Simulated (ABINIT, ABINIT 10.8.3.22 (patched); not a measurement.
# Quasiparticle gap of H (Cmce) in ABINIT

How does a plane-wave GW calculation on H (Cmce) run from the first input to the gap?

Main program and level: ABINIT 10.8.3.22 (patched build); PBEsol and many-body steps on it, plane waves.

## Step 1: The starting structure

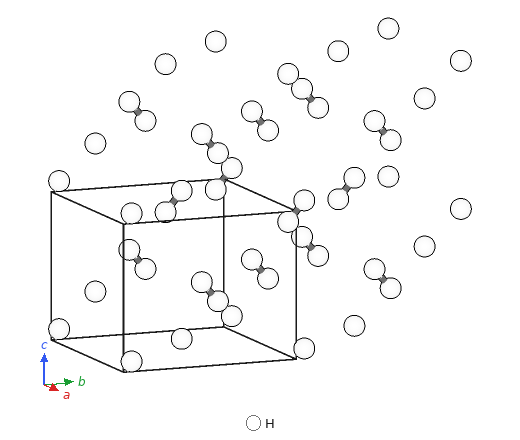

The starting structure, seen slightly off an axis (hydrogen white). 1×2×2 cells are drawn. This picture shows the conventional cell, with its axes. Bonds to atoms that aren't drawn are left out. Some periodic images of atoms are drawn too.

The cell and positions are those that the Materials Project relaxed with its own functionals (PBE, PBE+U or r2SCAN), kept fixed.

## Step 2: Ground state

This step: ABINIT 10.8.3.22 (patched build); DFT, PBEsol, plane waves, norm-conserving pseudopotentials.

The ground-state density comes first.

run.abi reads:

```
acell 3*1.0 Angstrom
rprim 
  2.623481379900 -2.566904816800 0.000000000000
  2.623481379900 2.566904816800 0.000000000000
  0.000000000000 0.000000000000 4.141818000000
ntypat 1
znucl 1
natom 4
typat 1 1 1 1
xred 
  0.953295630000 0.046704370000 0.068508890000
  0.453295630000 0.546704370000 0.431491110000
  0.546704370000 0.453295630000 0.568508890000
  0.046704370000 0.953295630000 0.931491110000
pp_dirpath "pseudos"
pseudos "H.upf"
ecut 32
ngkpt 6 6 6
nshiftk 1
shiftk 0 0 0
kptopt 1
chksymbreak 0
nband 8
occopt 1
tolvrs 1e-10
nstep 60
prtwf 0
optforces 0
optstress 0
indata_prefix "in"
outdata_prefix "out"
tmpdata_prefix "tmp"
```

Launch:

```console
$ abinit run.abi > log
```

Numbers of over 12 decimals in the logs are rounded to 6 here.

Output:

```text
.Version 10.8.3.22 of ABINIT. v10.8.2 released Aug 2026.

 Symmetries : space group Cm c a (# 64); Bravais oC (1-face-center ortho.)
================================================================================
 Values of the parameters that define the memory need of the present run
     intxc =       0    ionmov =       0      iscf =       7    lmnmax =       3
     lnmax =       3     mgfft =      40  mpssoang =       2    mqgrid =    3001
     natom =       4  nloc_mem =       1    nspden =       1   nspinor =       1
    nsppol =       1      nsym =       8    n1xccc =       0    ntypat =       1
    occopt =       1   xclevel =       2
-    mband =           8        mffmem =           1         mkmem =          52
       mpw =        3277          nfft =       51840          nkpt =          52
================================================================================
  Rough estimation (10% accuracy) of disk space for files :
================================================================================

--------------------------------------------------------------------------------
------------- Echo of variables that govern the present computation ------------
--------------------------------------------------------------------------------
 -outvars: echo values of preprocessed input variables --------
            acell      1.8897261259E+00  1.8897261259E+00  1.8897261259E+00 Bohr

      chksymbreak           0
             ecut      3.20000000E+01 Hartree
-          fftalg         112

              ixc     -116133
              kpt      0.00000000E+00  0.00000000E+00  0.00000000E+00
                       1.66666667E-01  0.00000000E+00  0.00000000E+00
                       3.33333333E-01  0.00000000E+00  0.00000000E+00
                       5.00000000E-01  0.00000000E+00  0.00000000E+00
                       1.66666667E-01  1.66666667E-01  0.00000000E+00
                       3.33333333E-01  1.66666667E-01  0.00000000E+00
                       5.00000000E-01  1.66666667E-01  0.00000000E+00
                      -3.33333333E-01  1.66666667E-01  0.00000000E+00
                      -1.66666667E-01  1.66666667E-01  0.00000000E+00
   [... 39 further rows ...]
                       3.33333333E-01  3.33333333E-01  5.00000000E-01
                       5.00000000E-01  3.33333333E-01  5.00000000E-01
                       outvar_i_n : Printing only first  50 k-points.
         kptrlatt        6    0    0      0    6    0      0    0    6
          kptrlen      4.16160246E+01
P           mkmem          52
            natom           4
            nband           8
            ngfft          36      36      40
             nkpt          52
            nstep          60
             nsym           8
           ntypat           1
              occ      2.000000  2.000000  0.000000  0.000000  0.000000  0.000000
                       0.000000  0.000000
        optforces           0
        optstress           0
            prtwf           0
            rprim      2.6234813799E+00 -2.5669048168E+00  0.0000000000E+00
[...]
spgroup          64

           tolvrs      1.00000000E-10

             xred      9.5329563000E-01  4.6704370000E-02  6.8508890000E-02
[...]
znucl        1.00000

================================================================================

 chkinp: Checking input parameters for consistency.

================================================================================
== DATASET  1 ==================================================================
-   mpi_nproc: 1, omp_nthreads: -1 (-1 if OMP is not activated)

--- !DatasetInfo
iteration_state: {dtset: 1, }
dimensions: {natom: 4, nkpt: 52, mband: 8, nsppol: 1, nspinor: 1, nspden: 1, mpw: 3277, }
cutoff_energies: {ecut:  32.0, pawecutdg:  -1.0, }
electrons: {nelect:   4.00000000E+00, charge:   0.00000000E+00, occopt:   1.00000000E+00, tsmear:   1.00000000E-02, }

 Real(R)+Recip(G) space primitive vectors, cartesian coordinates (Bohr,Bohr^-1):
 R(1)=  4.9576613 -4.8507471  0.0000000  G(1)=  0.1008540 -0.1030769  0.0000000
 R(2)=  4.9576613  4.8507471  0.0000000  G(2)=  0.1008540  0.1030769  0.0000000
 R(3)=  0.0000000  0.0000000  7.8269017  G(3)=  0.0000000  0.0000000  0.1277645
 Unit cell volume ucvol=  3.7644832E+02 bohr^3
 Angles (23,13,12)=  9.00000000E+01  9.00000000E+01  8.87509716E+01 degrees

 getcut: wavevector=  0.0000  0.0000  0.0000  ngfft=  36  36  40
         ecut(hartree)=     32.000   => boxcut(ratio)=   2.00692

--- Pseudopotential description ------------------------------------------------
- H Generated using ONCVPSP code by D. R. Hamann
-  1.00000   1.00000  180301                  znucl, zion, pspdat
12 -116133 1 -1 1180                          pspcod,pspxc,lmax,lloc,mmax
     nproj     2     1
  pspatm : epsatm=    0.35585368
         --- l  ekb(1:nproj) -->
[...]
1   -0.494138
 pspatm: atomic psp has been read  and splines computed

   5.69365882E+00                                ecore*ucvol(ha*bohr**3)
--------------------------------------------------------------------------------

_setup2: Arith. and geom. avg. npw (full set) are    3255.014    3255.002

================================================================================

--- !BeginCycle
iteration_state: {dtset: 1, }
solver: {iscf: 7, nstep: 60, nline: 4, wfoptalg: 0, }
tolerances: {tolvrs: 1.00E-10, }

     iter   Etot(hartree)      deltaE(h)  residm     vres2
 ETOT  1  -2.281030    -2.281E+00 3.172E-02 6.771E+01
 ETOT  2  -2.295163    -1.413E-02 7.461E-04 3.067E+00
 ETOT  3  -2.295189    -2.551E-05 3.320E-05 2.081E-01
 ETOT  4  -2.295192    -3.436E-06 2.648E-06 2.479E-03
 ETOT  5  -2.295192    -6.339E-08 2.888E-07 4.447E-05
 ETOT  6  -2.295192    -1.107E-09 3.135E-08 4.263E-07
 ETOT  7  -2.295192    -3.287E-12 3.699E-09 1.800E-08
 ETOT  8  -2.295192    -1.550E-13 4.772E-10 3.117E-10
 ETOT  9  -2.295192    -5.196E-14 5.496E-11 8.129E-12

 At SCF step    9       vres2   =  8.13E-12 < tolvrs=  1.00E-10 =>converged.

--- !ResultsGS
iteration_state: {dtset: 1, }
comment   : Summary of ground state results
lattice_vectors:
- [  4.9576613,  -4.8507471,   0.0000000, ]
- [  4.9576613,   4.8507471,   0.0000000, ]
- [  0.0000000,   0.0000000,   7.8269017, ]
lattice_lengths: [   6.93600,    6.93600,    7.82690, ]
lattice_angles: [ 90.000,  90.000,  88.751, ] # degrees, (23, 13, 12)
lattice_volume:   3.7644832E+02
convergence: {deltae: -5.196E-14, res2:  8.129E-12, residm:  5.496E-11, diffor:  0.000E+00, }
etotal    :  -2.29519204E+00
entropy   :   0.00000000E+00
fermie    :  -3.06689192E-01
cartesian_stress_tensor: null
pressure_GPa: null
xred      :
- [  9.5330E-01,   4.6704E-02,   6.8509E-02,  H]
- [  4.5330E-01,   5.4670E-01,   4.3149E-01,  H]
- [  5.4670E-01,   4.5330E-01,   5.6851E-01,  H]
- [  4.6704E-02,   9.5330E-01,   9.3149E-01,  H]
cartesian_forces: null
force_length_stats: {min: null, max: null, mean: null, }

 Integrated electronic density in atomic spheres:
 ------------------------------------------------
 Atom  Sphere_radius  Integrated_density
[...]
4        2.00000          1.49183543
================================================================================

 ----iterations are completed or convergence reached----

 Mean square residual over all n,k,spin=   13.532E-14; max=  54.963E-12
 reduced coordinates (array xred) for    4 atoms
       0.953295630000      0.046704370000      0.068508890000
       0.453295630000      0.546704370000      0.431491110000
       0.546704370000      0.453295630000      0.568508890000
       0.046704370000      0.953295630000      0.931491110000
 rms dE/dt=  0.0000E+00; max dE/dt=  0.0000E+00; dE/dt below (all hartree)
    1       0.000000000000      0.000000000000      0.000000000000
    2       0.000000000000      0.000000000000      0.000000000000
    3       0.000000000000      0.000000000000      0.000000000000
    4       0.000000000000      0.000000000000      0.000000000000

 cartesian coordinates (angstrom) at end:
    1      2.623481    -2.327133     0.283751
    2      2.623481     0.239771     1.787158
    3      2.623481    -0.239771     2.354660
    4      2.623481     2.327133     3.858067
 length scales=  1.889726125908  1.889726125908  1.889726125908 bohr
              =  1.000000000000  1.000000000000  1.000000000000 angstroms
 prteigrs : about to open file out_EIG
 Fermi (or HOMO) energy (hartree) =  -0.30669   Average Vxc (hartree)=  -0.17992
 Eigenvalues (hartree) for nkpt=  52  k points:
 kpt#   1, nband=  8, wtk=  0.00463, kpt=  0.0000  0.0000  0.0000 (reduced coord)
  -0.37352   -0.30669    0.10854    0.15654    0.17345    0.25001    0.26008    0.31380
 prteigrs : prtvol=0 or 1, do not print more k-points.

--- !EnergyTerms
iteration_state     : {dtset: 1, }
comment             : Components of total free energy in Hartree
kinetic             :  2.19603137963947E+00
hartree             :  8.27909595030959E-01
xc                  : -1.33534534985806E+00
Ewald energy        : -5.48518012106261E-01
psp_core            :  1.51246759807099E-02
local_psp           : -3.06200997318263E+00
non_local_psp       : -3.88384354682023E-01
total_energy        : -2.29519203917783E+00
total_energy_eV     : -6.24553570867688E+01
band_energy         : -1.32834635874392E+00

== END DATASET(S) ==============================================================
================================================================================

 -outvars: echo values of variables after computation  --------
           etotal     -2.2951920392E+00
            nband           8
             nkpt          52
          spgroup          64
 [... the other variables as echoed above ...]

 Calculation completed.
```

It took 32 s on 1 MPI rank of Intel Xeon Platinum 8259CL at 2.50GHz (Skylake/Cascade Lake), shared host; peak memory 0.09 GiB.

This step gave:

```yaml
total_energy: -62.4554 eV
gap: 9.148 eV
k_of_the_valence_top: 0, 0, 0
k_of_the_conduction_bottom: 0.5, 0, 0.5
least_direct_gap: 9.771 eV
```

The gap is indirect, with the least direct gap 0.62 eV higher.

(Part 1 of 3 ends here.)

[Paths, hosts, dates, memory and timing lines, banners, echoed tables and standing remarks are left out of the program output.]

[Logs are printed without paths, hosts, clocks, repeated set-up lines and the standing remarks that a program may print on its own settings, such as how far it seeks lower states.]

[Runs of the session that timed out or met a known fault of the program may be left out.]

[Hosts, paths, dates, database ids (printed as entryN), source tags and the programs' standing remarks are cut or masked in the printed files.]

[G0W0 gaps are taken among the corrected bands and points alone; a level outside them can change the order at an edge.]

[Where the unnamed code stands beside ABINIT at settings called matched, ABINIT's density can come from a denser mesh and the files from another edition; pairs whose starting gaps differed by over 0.03 eV were left out, so agreement reads better than it is.]
